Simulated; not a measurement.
## Geometry relaxation, with input and output: Si₈AsO₁₆ (part 4 of 4)

Si₈AsO₁₆ (defect cell, 25 atoms in the cell); DFT PBE, scalar-relativistic, plane waves, PAW, PAW set soft_1, spin-polarised; cutoff 420 eV, 2×2×2 k-mesh, Fermi–Dirac smearing of 0.02 eV, collinear spins. The structure derives from an entry of the Crystallography Open Database. It belongs to a series of runs on one base structure; here: start relaxed.

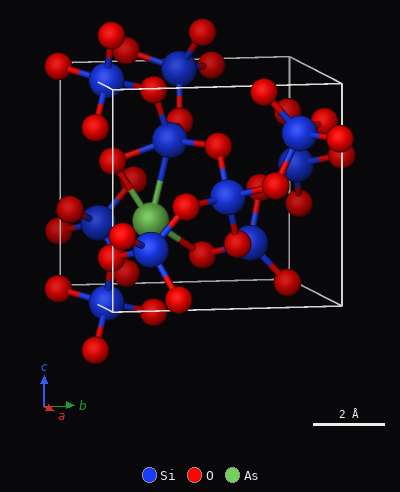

Figure 1. The geometry at step 18 of the log (ball-and-stick view of the cell of the calculation, seen slightly off an axis; bonded neighbours outside the cell are drawn too).

Trajectory as extended XYZ, continued:
```
25
Lattice="-4.6820 -4.6820 0.0000 4.6820 -4.6820 0.0000 0.0000 0.0000 6.3110" Properties=species:S:1:pos:R:3:forces:R:3 step=13 energy=-19040.19112
Si    1.5452   -3.0707   -0.0823    0.0934  -0.1173  -0.2636
Si    0.6761   -0.8558    1.7423    0.3004   0.6089  -0.1451
Si   -1.4607   -6.3651    3.0646    0.2054   0.1797  -0.1293
Si    3.9178   -3.8029    4.8846    0.0204   0.0848   0.1869
O     1.1360   -4.1465    1.0992   -0.0471  -0.2185   0.1667
O    -3.0391   -6.0274    2.9521   -0.0195  -0.1201  -0.0229
O    -0.8803   -5.6225    4.3731   -0.0622   0.1152   0.0060
O     3.1526   -3.0772    6.1197    0.0543  -0.1694  -0.0816
O    -1.2273   -7.8945    3.4547   -0.0439  -0.2997  -0.0812
O    -0.7266   -6.1217    1.6084   -0.1843   0.1956   0.1384
O     1.0068   -1.6203    0.3377   -0.2191   0.0302   0.0769
O     0.9046   -3.5708    4.8456   -0.1976  -0.0002   0.1292
Si   -2.9068   -3.4117    0.0127    0.3516  -0.2335  -0.0727
Si    0.8394   -5.7431    1.4350    0.3303  -0.2097  -0.4082
Si   -1.7450   -1.2766    3.4292   -0.1465   0.1780   0.1184
Si   -0.6456   -4.0046    4.4613   -0.0318  -0.3439   1.7530
O    -3.5035   -4.0125    1.4000    0.0111  -0.1101   0.0491
O     1.4184   -5.8884    2.9246   -0.0689   0.2066   0.1759
O     3.3728   -5.3258    4.8439    0.0339  -0.1076  -0.1638
O    -1.3926   -3.8661    5.9938   -0.0047   0.1732   0.0935
O    -1.7535   -2.8547    3.8397    0.2621  -0.2097  -0.2196
O    -0.8632   -0.6399    2.2018   -0.0709  -0.3126   0.0540
O     1.5992   -6.4867    0.2308   -0.0805   0.1474   0.1345
O     0.8258   -8.5070    5.0704   -0.1686   0.0557  -0.0362
As   -0.4426   -3.4177    2.2822   -0.3180   0.4774  -1.4579
25
Lattice="-4.6820 -4.6820 0.0000 4.6820 -4.6820 0.0000 0.0000 0.0000 6.3110" Properties=species:S:1:pos:R:3:forces:R:3 step=15 energy=-19040.35956
Si    1.5073   -3.0699   -0.0909   -0.2916  -0.2077  -0.2431
Si    0.7154   -0.8206    1.7194   -0.0470   0.1226   0.1186
Si   -1.4200   -6.3893    3.0332   -0.0483  -0.0146   0.0966
Si    3.9104   -3.7865    4.9007   -0.1756  -0.0835  -0.1978
O     1.1009   -4.1349    1.0959   -0.1975   0.0614   0.0050
O    -3.0082   -6.1081    2.8726   -0.0517   0.0747  -0.0774
O    -0.9115   -5.6418    4.3721    0.0176  -0.1593   0.0427
O     3.1141   -3.0880    6.1209   -0.0201   0.0216   0.0609
O    -1.2317   -7.9297    3.4438    0.0780  -0.1301   0.0598
O    -0.6434   -6.1644    1.6044    0.0959   0.0581  -0.0386
O     0.9289   -1.6269    0.3227    0.0045   0.0882  -0.0053
O     0.8631   -3.5643    4.8301    0.0178   0.0811   0.1388
Si   -2.8893   -3.3830    0.0054    0.4597  -0.0057   0.1462
Si    0.9184   -5.7285    1.4610    0.0357   0.2183   0.0882
Si   -1.7262   -1.2724    3.4694    0.0167   0.3086   0.0644
Si   -0.6771   -4.0212    4.4575    0.1250  -0.1075   0.6490
O    -3.4789   -3.9858    1.3995   -0.2635  -0.1433   0.0631
O     1.4415   -5.7499    2.9917   -0.0601  -0.1038  -0.2166
O     3.4503   -5.3402    4.8660    0.0815   0.1228   0.0512
O    -1.4040   -3.8936    5.9854    0.0309  -0.0777  -0.0551
O    -1.8011   -2.8461    3.8675    0.2527  -0.2754  -0.2379
O    -0.8185   -0.7128    2.2300    0.2558  -0.0817  -0.1005
O     1.7194   -6.4626    0.2834   -0.1586   0.1222   0.0914
O     0.8121   -8.4121    5.0826   -0.0982  -0.0227  -0.0104
As   -0.6641   -3.4772    2.2008   -0.0594   0.1333  -0.4933
25
Lattice="-4.6820 -4.6820 0.0000 4.6820 -4.6820 0.0000 0.0000 0.0000 6.3110" Properties=species:S:1:pos:R:3:forces:R:3 step=16 energy=-19040.39142
Si    1.4860   -3.0659   -0.0950    0.1430  -0.0737  -0.1974
Si    0.7159   -0.8229    1.7210    0.3777   0.2524  -0.1077
Si   -1.4159   -6.3947    3.0376   -0.2047   0.1261  -0.1741
Si    3.9094   -3.7845    4.9037   -0.1294  -0.0014   0.1332
O     1.0780   -4.1205    1.0951   -0.0303  -0.0057  -0.0622
O    -3.0093   -6.1101    2.8701    0.2599  -0.0439   0.0624
O    -0.9086   -5.6573    4.3802    0.0526  -0.0412   0.1047
O     3.0987   -3.0859    6.1254   -0.0458  -0.1108  -0.1471
O    -1.2225   -7.9333    3.4439    0.0122  -0.2055  -0.0066
O    -0.6386   -6.1577    1.6085   -0.1371  -0.1047   0.0172
O     0.9205   -1.6198    0.3194    0.0209   0.0476  -0.0951
O     0.8527   -3.5679    4.8283    0.2242   0.1071   0.0582
Si   -2.8837   -3.3733    0.0152    0.3238  -0.0009   0.3350
Si    0.9133   -5.7106    1.4639    0.1315  -0.0100   0.0888
Si   -1.7104   -1.2767    3.4634   -0.1658   0.1952   0.2458
Si   -0.6733   -4.0378    4.4664   -0.1381  -0.0277   0.1171
O    -3.4909   -3.9818    1.4078   -0.0824  -0.0481  -0.1467
O     1.4499   -5.7580    2.9861    0.2258  -0.0617  -0.0370
O     3.4619   -5.3417    4.8682   -0.0326  -0.0371  -0.1836
O    -1.3976   -3.8966    5.9882   -0.2253   0.0052  -0.0528
O    -1.7746   -2.8617    3.8465    0.0523   0.0720   0.0248
O    -0.8013   -0.7212    2.2262   -0.3508   0.0146   0.1472
O     1.7098   -6.4473    0.2850   -0.0377  -0.0502   0.0116
O     0.8129   -8.4034    5.0957   -0.1370   0.0006  -0.0726
As   -0.6745   -3.4794    2.1743   -0.1076   0.0017  -0.0629
25
Lattice="-4.6820 -4.6820 0.0000 4.6820 -4.6820 0.0000 0.0000 0.0000 6.3110" Properties=species:S:1:pos:R:3:forces:R:3 step=17 energy=-19040.42032
Si    1.4328   -3.0459   -0.1133   -0.0013   0.0321   0.0023
Si    0.7793   -0.7691    1.7618   -0.0021   0.1407  -0.0274
Si   -1.3550   -6.4099    3.0509    0.0173   0.2036   0.0356
Si    3.8671   -3.7775    4.9256    0.0895  -0.0149  -0.1540
O     0.9409   -4.1374    1.0145    0.0944  -0.0174   0.0082
O    -2.9157   -5.9689    2.9259    0.1114  -0.1324  -0.0177
O    -0.7213   -5.7275    4.3848   -0.0534  -0.1409  -0.0523
O     3.0356   -3.1353    6.1465   -0.0788   0.0695   0.0667
O    -1.3141   -7.9671    3.4602   -0.1030  -0.0835   0.0005
O    -0.5708   -6.2523    1.6204    0.0678  -0.0759  -0.0727
O     0.9792   -1.5878    0.3783   -0.0684  -0.1199  -0.0914
O     0.7730   -3.4461    4.7933    0.1023   0.0286  -0.0058
Si   -2.8952   -3.3531   -0.0101   -0.1657   0.0500   0.1246
Si    0.9561   -5.7145    1.4598   -0.0409  -0.2193  -0.0338
Si   -1.6782   -1.2761    3.5052    0.0920  -0.0582  -0.0077
Si   -0.7001   -4.0787    4.4469   -0.0916   0.0458  -0.1582
O    -3.5656   -3.9186    1.3728   -0.0818  -0.0463   0.0083
O     1.5180   -5.7025    2.9675    0.0539   0.1291  -0.0796
O     3.5085   -5.3547    4.9017   -0.0537   0.0027   0.0110
O    -1.4918   -4.0447    5.9395   -0.0198   0.0039  -0.1162
O    -1.7636   -2.8552    3.8745    0.0335  -0.1379  -0.1921
O    -0.7354   -0.7857    2.2812    0.0622  -0.0573  -0.0377
O     1.7788   -6.4274    0.2799    0.0472  -0.0033   0.0507
O     0.7608   -8.2987    5.0760    0.1219   0.0017   0.0611
As   -0.8156   -3.5752    2.0815   -0.1345   0.3992   0.6772
25
Lattice="-4.6820 -4.6820 0.0000 4.6820 -4.6820 0.0000 0.0000 0.0000 6.3110" Properties=species:S:1:pos:R:3:forces:R:3 step=18 energy=-19040.44946
Si    1.4307   -3.0515   -0.1200    0.0356  -0.0622   0.1620
Si    0.7710   -0.7798    1.7420    0.1016   0.0178  -0.0262
Si   -1.3619   -6.4214    3.0381    0.0162   0.0340  -0.0583
Si    3.8741   -3.7763    4.9227    0.0977   0.1160   0.0054
O     0.9498   -4.1285    1.0274    0.0813  -0.0378  -0.0127
O    -2.9283   -6.0181    2.8936    0.0705  -0.0148  -0.0699
O    -0.7644   -5.7338    4.3813    0.0396   0.1327  -0.0356
O     3.0354   -3.1226    6.1396    0.0211  -0.0124  -0.0441
O    -1.3007   -7.9796    3.4510   -0.0450  -0.0017   0.0035
O    -0.5643   -6.2486    1.6164   -0.0235   0.0097   0.0670
O     0.9485   -1.5949    0.3505   -0.0538   0.0159  -0.0197
O     0.7887   -3.4756    4.7884   -0.0895  -0.0354  -0.0908
Si   -2.8886   -3.3497    0.0043   -0.0163  -0.0561   0.0291
Si    0.9612   -5.7108    1.4666   -0.1971   0.1828   0.0039
Si   -1.6765   -1.2719    3.5057   -0.0553   0.2021   0.0369
Si   -0.7017   -4.0797    4.4421   -0.0007  -0.1661   0.1456
O    -3.5589   -3.9280    1.3805   -0.0375  -0.0284   0.0034
O     1.5177   -5.6839    2.9761    0.0776   0.0297   0.0049
O     3.5116   -5.3524    4.9026   -0.0291  -0.0562  -0.0049
O    -1.4781   -4.0285    5.9475   -0.0385   0.0607  -0.0904
O    -1.7777   -2.8514    3.8789   -0.0082  -0.0215  -0.1074
O    -0.7390   -0.7860    2.2729   -0.0323   0.0339   0.0464
O     1.7917   -6.4263    0.3000    0.0888  -0.0668  -0.0736
O     0.7705   -8.2992    5.0876   -0.0317   0.0183   0.0487
As   -0.8032   -3.5118    2.1293    0.0289  -0.2944   0.0781
25
Lattice="-4.6820 -4.6820 0.0000 4.6820 -4.6820 0.0000 0.0000 0.0000 6.3110" Properties=species:S:1:pos:R:3:forces:R:3 step=20 energy=-19040.46560
Si    1.4275   -3.0524   -0.1186    0.0576   0.0295  -0.0290
Si    0.7683   -0.7842    1.7316    0.0160  -0.0923   0.0070
Si   -1.3553   -6.4193    3.0283   -0.0217  -0.0224  -0.0219
Si    3.8768   -3.7583    4.9187    0.0139   0.0336  -0.0305
O     0.9773   -4.1249    1.0344   -0.0074   0.0092   0.0050
O    -2.9208   -6.0337    2.8669   -0.0002   0.0204  -0.0248
O    -0.7708   -5.7427    4.3828    0.0585  -0.0011   0.0449
O     3.0339   -3.0976    6.1270   -0.0264   0.0031  -0.0003
O    -1.2958   -7.9795    3.4391    0.0011  -0.0121   0.0092
O    -0.5554   -6.2390    1.6109    0.0153  -0.0203  -0.0104
O     0.9246   -1.5967    0.3368   -0.0236   0.0049  -0.0072
O     0.7842   -3.4898    4.7902   -0.0109  -0.0157   0.0290
Si   -2.8943   -3.3498    0.0100    0.0477  -0.0088   0.0465
Si    0.9683   -5.6987    1.4669    0.0616  -0.0566   0.0026
Si   -1.6778   -1.2579    3.5173    0.0326  -0.0143   0.0390
Si   -0.7064   -4.0936    4.4550   -0.0079  -0.0181   0.1127
O    -3.5787   -3.9301    1.3770   -0.0120   0.0270  -0.0206
O     1.5210   -5.6795    2.9799   -0.0337   0.0228  -0.0102
O     3.5089   -5.3370    4.9121   -0.0239   0.0048   0.0119
O    -1.4869   -4.0341    5.9513   -0.0283   0.0227  -0.0772
O    -1.7647   -2.8471    3.8754    0.0132   0.0449  -0.0517
O    -0.7316   -0.8025    2.2854   -0.0317  -0.0145  -0.0131
O     1.8067   -6.4291    0.3096   -0.0006  -0.0032   0.0169
O     0.7723   -8.2831    5.0854   -0.0315   0.0075   0.0061
As   -0.8235   -3.5496    2.1518   -0.0576   0.0490  -0.0339
25
Lattice="-4.6820 -4.6820 0.0000 4.6820 -4.6820 0.0000 0.0000 0.0000 6.3110" Properties=species:S:1:pos:R:3:forces:R:3 step=21 energy=-19040.46450 accepted=F
Si    1.4210   -3.0591   -0.1243   -0.0116  -0.0038   0.0278
Si    0.7586   -0.7987    1.7094    0.0080   0.0388  -0.0340
Si   -1.3424   -6.4016    3.0160    0.0123  -0.2795  -0.0498
Si    3.8754   -3.7134    4.9048   -0.0253  -0.0321  -0.0407
O     0.9894   -4.1128    1.0497    0.0104  -0.0676   0.0145
O    -2.9100   -6.0300    2.8354    0.0065   0.0472   0.0135
O    -0.7490   -5.7864    4.4010   -0.0125   0.0974  -0.0477
O     3.0252   -3.0713    6.1186   -0.0116   0.0122  -0.0078
O    -1.3067   -7.9745    3.4145    0.0231   0.0177  -0.0435
O    -0.5170   -6.2243    1.6134   -0.0071  -0.0119  -0.0583
O     0.8954   -1.6058    0.3126   -0.0154  -0.0077   0.0052
O     0.7725   -3.5304    4.7989   -0.0378   0.0019  -0.0281
Si   -2.9033   -3.3443    0.0123   -0.0719  -0.0185  -0.0237
Si    1.0102   -5.6842    1.4814   -0.0704   0.0067  -0.0063
Si   -1.6642   -1.2465    3.5406    0.0252   0.1096   0.1011
Si   -0.7199   -4.1328    4.4660    0.1014   0.1084   0.1593
O    -3.6387   -3.9360    1.3468    0.0585   0.0262   0.0371
O     1.5356   -5.6632    3.0036   -0.0361   0.0005  -0.0287
O     3.5268   -5.3000    4.9182    0.0093  -0.0054   0.0382
O    -1.5228   -4.0755    5.9422    0.0032  -0.0079   0.0847
O    -1.7370   -2.8314    3.9006    0.0434  -0.0424  -0.0988
O    -0.7312   -0.8565    2.2824    0.0174   0.0489   0.0026
O     1.8538   -6.4288    0.3361   -0.0093  -0.0260   0.0368
O     0.7677   -8.2205    5.0728    0.0463   0.0196  -0.0154
As   -0.8818   -3.5822    2.1720   -0.0560  -0.0322  -0.0380
25
Lattice="-4.6820 -4.6820 0.0000 4.6820 -4.6820 0.0000 0.0000 0.0000 6.3110" Properties=species:S:1:pos:R:3:forces:R:3 step=22 energy=-19040.47076
Si    1.4240   -3.0524   -0.1196    0.0144  -0.0316   0.0320
Si    0.7668   -0.7897    1.7265   -0.0179  -0.0235   0.0164
Si   -1.3468   -6.4193    3.0213    0.0225   0.0523   0.0197
Si    3.8754   -3.7415    4.9152    0.0043   0.0060   0.0156
O     0.9816   -4.1238    1.0369   -0.0102   0.0225  -0.0275
O    -2.9120   -6.0325    2.8550    0.0130   0.0060   0.0102
O    -0.7547   -5.7562    4.3855   -0.0212  -0.0295  -0.0449
O     3.0289   -3.0841    6.1226    0.0007   0.0118  -0.0142
O    -1.2989   -7.9818    3.4304    0.0006  -0.0041  -0.0054
O    -0.5404   -6.2431    1.6067   -0.0015  -0.0012   0.0153
O     0.9125   -1.5987    0.3308   -0.0217   0.0053  -0.0171
O     0.7773   -3.4967    4.7935    0.0029  -0.0053  -0.0141
Si   -2.8976   -3.3495    0.0121   -0.0195   0.0052   0.0301
Si    0.9822   -5.6963    1.4696    0.0105   0.0177   0.0141
Si   -1.6748   -1.2489    3.5294   -0.0121   0.0201  -0.0017
Si   -0.7104   -4.1045    4.4614   -0.0041  -0.0385  -0.0116
O    -3.5987   -3.9314    1.3692   -0.0161  -0.0129  -0.0006
O     1.5243   -5.6739    2.9859    0.0307   0.0174   0.0259
O     3.5106   -5.3223    4.9204   -0.0147  -0.0020   0.0118
O    -1.5009   -4.0498    5.9469   -0.0018  -0.0089  -0.0439
O    -1.7519   -2.8387    3.8784    0.0017  -0.0111   0.0097
O    -0.7287   -0.8212    2.2904    0.0056   0.0031  -0.0115
O     1.8253   -6.4316    0.3198    0.0109   0.0013  -0.0082
O     0.7698   -8.2608    5.0819    0.0068   0.0059  -0.0010
As   -0.8550   -3.5613    2.1550    0.0164  -0.0062   0.0010
```

Summary:

| quantity | value |
| --- | --- |
| outcome | converged |
| electrons treated | 143 |
| free energy | −19040.4708 eV |
| Fermi energy | 8.184 eV |
| net moment of the cell | 1.00 μB |
| integrated absolute moment | 1.06 μB |
| final volume | 276.69 Å³ |
| largest force (length of the vector) at the end | 0.060 eV/Å |
| hardware | 2 threads of Arm Neoverse V2, 24 GiB of memory available, shared host |
| wall time | 5 min (CPU time 9.9 min) |
| peak memory | 0.81 GiB |

The input asks for low accuracy. The k-point mesh may be coarse for a cell of this size, so the results may not be converged.
